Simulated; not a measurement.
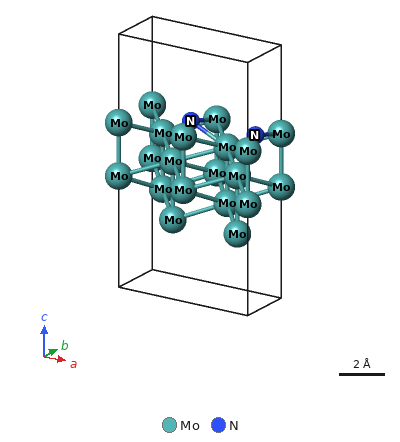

The structure (ball-and-stick view of the 2 × 1 repeat of the cell, with the vacuum cut short, seen slightly off an axis). Near neighbours in the crystal (not all of them lie inside the picture): Mo has 4 Mo at 2.66 to 2.74 Å; Mo has 7 Mo at 2.43 to 2.74 Å; Mo has 7 Mo at 2.56 to 2.71 Å and 1 N at 2.04 to 2.08 Å; Mo has 4 Mo at 2.43 to 2.70 Å and 2 N at 2.29 Å; N has 4 Mo at 2.04 to 2.29 Å.

**Run report: Mo₆N, single-point calculation (part 1 of 2)**

System: Mo₆N (slab, 7 atoms in the cell).
Method: DFT, PBE, plane waves, PAW, PAW set soft_1, spin-polarised.

The structure derives from an entry of the Crystallography Open Database. Figures and captions count atoms from 1; the log counts them from 0 in places.

### What the program printed
```
Engine: dft, aarch64-unknown-linux-gnu
Pseudopotentials: kind: paw
Pseudopotential: Mo, paw, valence charge 14, recommended cutoff 420 eV (normal), [file]
Pseudopotential: N, paw, valence charge 5, recommended cutoff 420 eV (normal), [file]
Functional definition: PBE
  parameter kappa = 0.804
  parameter beta = 0.06672455060314922
  exchange = pbe_x(kappa = kappa, mu = beta*pi^2/3)
  correlation = pbe_c(beta = beta)
Crystal: 7 atoms, lattice volume = 341.854 Å³
Basis set: ecut = 420 eV, 6697 PW (Γ), exchange–correlation on 60×60×270 points (8 copies of the dense FFT grid, shifted against one another)
Bands: 64, of which v1, the nominal top of the filled ones, is band 45 counted from 1 (44 counted from 0)
Symmetry: 2 space group operations
k-points: 13 of 36 (time reversal used)
Non-local potential: Mo, projectors of the file, l = 0: 3, l = 1: 2, l = 2: 2, l = 3: 1
Non-local potential: N, projectors of the file, l = 0: 2, l = 1: 2, l = 2: 1
PAW form: soft (Blöchl's): semilocal exchange-correlation on the pseudo side does not see the compensation charge
PAW one-centre angular grid: Mo, 590 points (default); XC on 64 Gauss nodes
PAW one-centre angular grid: N, 110 points (default); XC on 64 Gauss nodes
Initial density: superposition of atomic densities (neutral atoms: chi_scale 0, normalization atom)
Starting moments: Σ|m| = 17 μB on 7 of 7 sites
Initial wavefunctions: pseudopotential atomic-orbital guess
Functional: x = pbe(κ = 0.804, μ = 0.2195149727645171), c = pbe(β = 0.06672455060314922)
SCF iter   1: F=—  HF=-30121.288814 eV  |F-HF|=—  |Δ(HF+E_count)|=         —  Δρ=6.91e-2 (↑6.91e-2 ↓6.15e-2)  dr2=2.28e1  dr2_m=1.11e1  M=2.032 μB ∫|m|=2.079 μB  β_m=0.34  ethr=3.10e-3  p=-0.000 e·Å  D=-1.65e-6 V/Å  ΔV_dip=0.00 eV  dr2_dipole=2.10e-1  V_vac-E_F(+/−)=6.03/6.03 eV  ⟨swp⟩=10.0  Hψ=8541  notcnv=0
Mixer restart at iter 1: flushing history
efield: sawtooth ramp at fractional position 0.7977 (placed from the atoms, in the widest stretch of the axis that holds none; the zero of the levels goes with the place), width 0.0400; the density the first Hamiltonian is built on has a dipole p = -0.000 e·Å; the dipole correction subtracts the counter field D = -1.65e-6 V/Å, which shifts the + side's vacuum level by +0.00 eV against the − side's; the planar-averaged density in the ramp window peaks in size at 1.7e-6 e/Å³
preconditioner: auto → LDOS  [metal: Δε(μ)=0.020 eV  Ē_g=6.590 eV  σ=0.100 eV  W_gap=0.11  n_scr=66 (ndim 8)  ℏωp=12.9 eV  f_vac=0.599  D(μ)=6.55/eV (n_scr^D=40)]
spin=Collinear: LDOS preconditioning applied to the charge; magnetization (m = ρ↑ − ρ↓) channel mixes plain (no charge-response kernel on spin).
SCF iter   2: F=—  HF=-30116.619982 eV  |F-HF|=—  |Δ(HF+E_count)|=    4.67e0  Δρ=4.60e-2 (↑4.60e-2 ↓4.17e-2)  dr2=6.84e0  dr2_m=5.23e0  M=1.617 μB ∫|m|=1.666 μB  β_m=0.54  ethr=3.10e-3  p=-0.011 e·Å  D=-5.73e-3 V/Å  ΔV_dip=0.11 eV  dr2_dipole=8.84e-2  V_vac-E_F(+/−)=5.36/5.25 eV  ⟨swp⟩=3.9  Hψ=3947  notcnv=0  defer=188
density mixer auto → msr1: a metal under ldos (density of states about μ 1.57 of a free-electron gas's, 66 screened modes)
SCF iter   3: F=—  HF=-30114.624283 eV  |F-HF|=—  |Δ(HF+E_count)|=    2.00e0  Δρ=9.50e-3 (↑9.50e-3 ↓7.98e-3)  dr2=2.11e-1  dr2_m=1.94e-1  M=0.601 μB ∫|m|=0.688 μB  β_m=0.60  ethr=3.10e-3  p=-0.054 e·Å  D=-2.84e-2 V/Å  ΔV_dip=0.56 eV  dr2_dipole=1.38e-2  V_vac-E_F(+/−)=4.41/3.85 eV  ⟨swp⟩=3.3  Hψ=3609  notcnv=0  defer=187
SCF iter   4: F=—  HF=-30114.534077 eV  |F-HF|=—  |Δ(HF+E_count)|=   9.02e-2  Δρ=2.03e-3 (↑2.03e-3 ↓1.81e-3)  dr2=4.43e-2  dr2_m=7.23e-3  M=0.368 μB ∫|m|=0.449 μB  β_m=0.66  ethr=2.37e-4  p=-0.056 e·Å  D=-2.95e-2 V/Å  ΔV_dip=0.58 eV  dr2_dipole=1.07e-2  V_vac-E_F(+/−)=4.21/3.63 eV  ⟨swp⟩=2.2  Hψ=2740  notcnv=0  defer=184
SCF iter   5: F=—  HF=-30114.538173 eV  |F-HF|=—  |Δ(HF+E_count)|=   4.10e-3  Δρ=6.57e-4 (↑6.19e-4 ↓6.57e-4)  dr2=5.38e-3  dr2_m=8.49e-4  M=0.285 μB ∫|m|=0.339 μB  β_m=0.67  ethr=4.98e-5  p=-0.051 e·Å  D=-2.68e-2 V/Å  ΔV_dip=0.53 eV  dr2_dipole=5.60e-4  V_vac-E_F(+/−)=4.15/3.62 eV  ⟨swp⟩=2.0  Hψ=2193  notcnv=0  defer=184
SCF iter   6: F=—  HF=-30114.540294 eV  |F-HF|=—  |Δ(HF+E_count)|=   2.12e-3  Δρ=3.79e-4 (↑3.30e-4 ↓3.79e-4)  dr2=6.59e-4  dr2_m=3.51e-4  M=0.233 μB ∫|m|=0.270 μB  β_m=0.81  ethr=6.05e-6  p=-0.049 e·Å  D=-2.59e-2 V/Å  ΔV_dip=0.51 eV  dr2_dipole=1.28e-4  V_vac-E_F(+/−)=4.11/3.60 eV  ⟨swp⟩=2.5  Hψ=2487  notcnv=0  defer=184
SCF iter   7: F=—  HF=-30114.541600 eV  |F-HF|=—  |Δ(HF+E_count)|=   1.31e-3  Δρ=2.29e-4 (↑2.18e-4 ↓2.29e-4)  dr2=1.22e-4  dr2_m=1.41e-4  M=0.171 μB ∫|m|=0.193 μB  β_m=0.88  ethr=7.40e-7  p=-0.048 e·Å  D=-2.53e-2 V/Å  ΔV_dip=0.50 eV  dr2_dipole=4.77e-8  V_vac-E_F(+/−)=4.09/3.59 eV  ⟨swp⟩=3.2  Hψ=3067  notcnv=0  defer=184
SCF iter   8: F=—  HF=-30114.542120 eV  |F-HF|=—  |Δ(HF+E_count)|=   5.20e-4  Δρ=1.51e-4 (↑1.51e-4 ↓1.44e-4)  dr2=3.90e-5  dr2_m=6.28e-5  M=0.123 μB ∫|m|=0.137 μB  β_m=0.94  ethr=1.37e-7  p=-0.048 e·Å  D=-2.54e-2 V/Å  ΔV_dip=0.50 eV  dr2_dipole=1.79e-6  V_vac-E_F(+/−)=4.08/3.58 eV  ⟨swp⟩=3.0  Hψ=3056  notcnv=0  defer=184
SCF iter   9: F=—  HF=-30114.542476 eV  |F-HF|=—  |Δ(HF+E_count)|=   3.56e-4  Δρ=8.92e-5 (↑8.92e-5 ↓8.53e-5)  dr2=3.66e-5  dr2_m=1.93e-5  M=0.074 μB ∫|m|=0.081 μB  β_m=0.97  ethr=4.38e-8  p=-0.048 e·Å  D=-2.56e-2 V/Å  ΔV_dip=0.51 eV  dr2_dipole=6.73e-8  V_vac-E_F(+/−)=4.08/3.58 eV  ⟨swp⟩=3.0  Hψ=3244  notcnv=0  defer=184
SCF iter  10: F=—  HF=-30114.542619 eV  |F-HF|=—  |Δ(HF+E_count)|=   1.43e-4  Δρ=4.93e-5 (↑4.93e-5 ↓4.71e-5)  dr2=2.26e-5  dr2_m=5.33e-6  M=0.036 μB ∫|m|=0.039 μB  β_m=0.92  ethr=4.11e-8  p=-0.048 e·Å  D=-2.57e-2 V/Å  ΔV_dip=0.51 eV  dr2_dipole=4.66e-7  V_vac-E_F(+/−)=4.08/3.58 eV  ⟨swp⟩=3.0  Hψ=3076  notcnv=0  defer=184
SCF iter  11: F=—  HF=-30114.542652 eV  |F-HF|=—  |Δ(HF+E_count)|=   3.29e-5  Δρ=2.54e-5 (↑2.54e-5 ↓2.39e-5)  dr2=1.61e-6  dr2_m=1.63e-6  M=0.017 μB ∫|m|=0.018 μB  β_m=0.96  ethr=2.54e-8  p=-0.048 e·Å  D=-2.56e-2 V/Å  ΔV_dip=0.51 eV  dr2_dipole=4.07e-8  V_vac-E_F(+/−)=4.08/3.58 eV  ⟨swp⟩=3.4  Hψ=3120  notcnv=0  defer=184
SCF iter  12: F=—  HF=-30114.542660 eV  |F-HF|=—  |Δ(HF+E_count)|=   8.46e-6  Δρ=1.35e-5 (↑1.35e-5 ↓1.26e-5)  dr2=1.37e-6  dr2_m=3.67e-7  M=0.006 μB ∫|m|=0.007 μB  β_m=0.92  ethr=1.80e-9  p=-0.048 e·Å  D=-2.56e-2 V/Å  ΔV_dip=0.51 eV  dr2_dipole=3.30e-8  V_vac-E_F(+/−)=4.09/3.58 eV  ⟨swp⟩=3.0  Hψ=3247  notcnv=0  defer=184
SCF iter  13: F=—  HF=-30114.542661 eV  |F-HF|=—  |Δ(HF+E_count)|=   8.60e-7  Δρ=6.07e-6 (↑5.46e-6 ↓6.07e-6)  dr2=1.18e-7  dr2_m=8.57e-8  M=0.003 μB ∫|m|=0.003 μB  β_m=0.96  ethr=1.54e-9  p=-0.048 e·Å  D=-2.56e-2 V/Å  ΔV_dip=0.50 eV  dr2_dipole=2.06e-12  V_vac-E_F(+/−)=4.08/3.58 eV  ⟨swp⟩=3.0  Hψ=3214  notcnv=0  defer=184
SCF iter  14: F=—  HF=-30114.542661 eV  |F-HF|=—  |Δ(HF+E_count)|=   3.05e-7  Δρ=1.90e-6 (↑1.90e-6 ↓1.72e-6)  dr2=4.18e-8  dr2_m=3.99e-9  M=0.000 μB ∫|m|=0.000 μB  β_m=0.87  ethr=1.33e-10  p=-0.048 e·Å  D=-2.55e-2 V/Å  ΔV_dip=0.50 eV  dr2_dipole=2.80e-12  V_vac-E_F(+/−)=4.08/3.58 eV  ⟨swp⟩=3.0  Hψ=3122  notcnv=0  defer=184
SCF iter  15: F=—  HF=-30114.542661 eV  |F-HF|=—  |Δ(HF+E_count)|=   9.80e-9  Δρ=7.37e-7 (↑6.82e-7 ↓7.37e-7)  dr2=6.26e-9  dr2_m=9.38e-10  M=0.000 μB ∫|m|=0.000 μB  β_m=0.87  ethr=4.69e-11  p=-0.048 e·Å  D=-2.55e-2 V/Å  ΔV_dip=0.50 eV  dr2_dipole=1.11e-10  V_vac-E_F(+/−)=4.08/3.58 eV  ⟨swp⟩=3.0  Hψ=3432  notcnv=0  defer=184
SCF iter  16: F=—  HF=-30114.542661 eV  |F-HF|=—  |Δ(HF+E_count)|=   4.00e-9  Δρ=3.25e-7 (↑3.02e-7 ↓3.25e-7)  dr2=1.09e-9  dr2_m=1.71e-10  M=0.000 μB ∫|m|=0.000 μB  β_m=0.80  ethr=7.04e-12  p=-0.048 e·Å  D=-2.55e-2 V/Å  ΔV_dip=0.50 eV  dr2_dipole=9.89e-11  V_vac-E_F(+/−)=4.08/3.58 eV  ⟨swp⟩=2.9  Hψ=3190  notcnv=0  defer=184
SCF iter  17: F=-30114.542661 eV  HF=-30114.542661 eV  |F-HF|=2.91e-11  |Δ(HF+E_count)|=  4.98e-10  Δρ=1.51e-7 (↑1.38e-7 ↓1.51e-7)  dr2=1.84e-10  dr2_m=4.11e-11  M=0.000 μB ∫|m|=0.000 μB  ethr=1.22e-12  p=-0.048 e·Å  D=-2.55e-2 V/Å  ΔV_dip=0.50 eV  dr2_dipole=1.45e-11  V_vac-E_F(+/−)=4.08/3.58 eV  ⟨swp⟩=11.8  Hψ=8237  notcnv=0
SCF 1 converged in 17 iterations: F = -30114.542661 eV  dr2 = 1.84e-10
  greatest PAW one-centre occupation: 0.999 electrons in one spin orbital (limit 2), on the Mo atom at site 4 (counted from 0), in its partial waves of l = 0
```

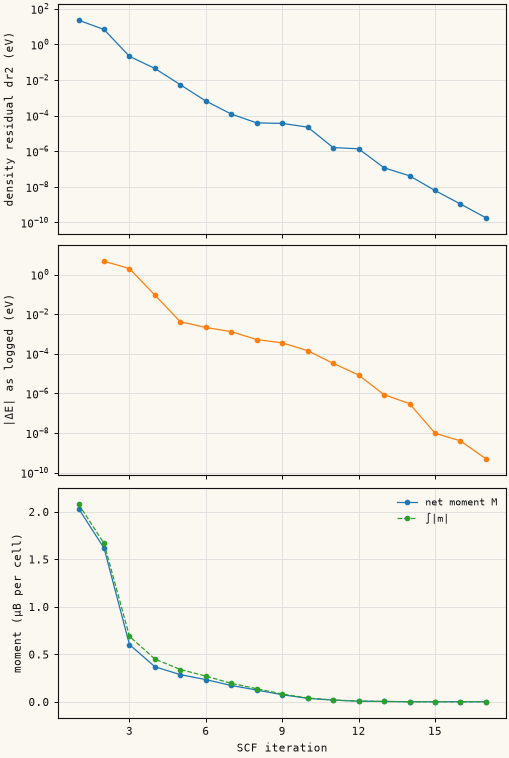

Convergence of the self-consistent field: density residual dr2, size of the energy change and magnetic moment against the SCF iteration. The residual falls at every step. The net moment goes from 2.0 to 0.0 μB per cell, and ∫|m| falls to zero.

```
WARN: the starting moments were not kept: the SCF closed with an absolute magnetisation of 5.6e-5 μB, where they sum to 17 μB in size (7 sites). That is at most 0.1 of that sum. Measured as dr2_m measures the in/out step, that magnetisation stands 2.1e-10 eV from none, at or under the dr2_threshold of 1.0e-7 eV: it is no larger than a step whose dr2_m would equal this threshold. The system may hold no moment; this SCF shows only that its start led to no more than that. To try another start: raise the starting moments (crystal.atoms[].spin, magnetization.per_species, magnetization.initial_magnetization, or on a non-collinear deck that types none of these the spinor_matrix: blocks that start its atoms; where the total moment is fixed, keep their sum and leave initial_magnetization as it is; typed ones take the place of any that the run laid by itself, positive ones on a crystal's lanthanoids without a Hubbard term where scf.initial_density.shell_occupations: [] is typed) or, if the notice of its spin-set hold's release reads "site moments contracting" or "site moments show no strong build", lengthen the hold (scf.mixing.spin_hold: { on: { confirm: 4 } }). Each may lead to a state that holds a moment. A second SCF, from the converged charge density, with the starting moments and any scf.initial_density.shell_occupations laid on it anew, would have followed, and was not run: the deck does not ask for one (magnetization.retry_lost_moments is false, the default). To let it run, set magnetization.retry_lost_moments: true and run the deck again, where that key's refused combinations let it; where memory then withholds it, that run's warning says so.
SCF converged after 17 iterations
Magnetization: 0.0000 μB (44.5000 up, 44.5000 down)
Absolute magnetization: 0.0001 μB (∫|ρ↑−ρ↓|, with the PAW one-centre terms)
```

Time and hardware: the run behind this (7 atoms in its input) took 88 s of wall time on one thread of Arm Neoverse V2, with a peak memory of 0.75 GiB. Launch command: `dft run input.yaml --threads 1 --pin off --max-ram 3072MiB --backend cpu --events-out ev --progress --plain --runs-dir out`. The host was shared with other jobs. The program was a development build.
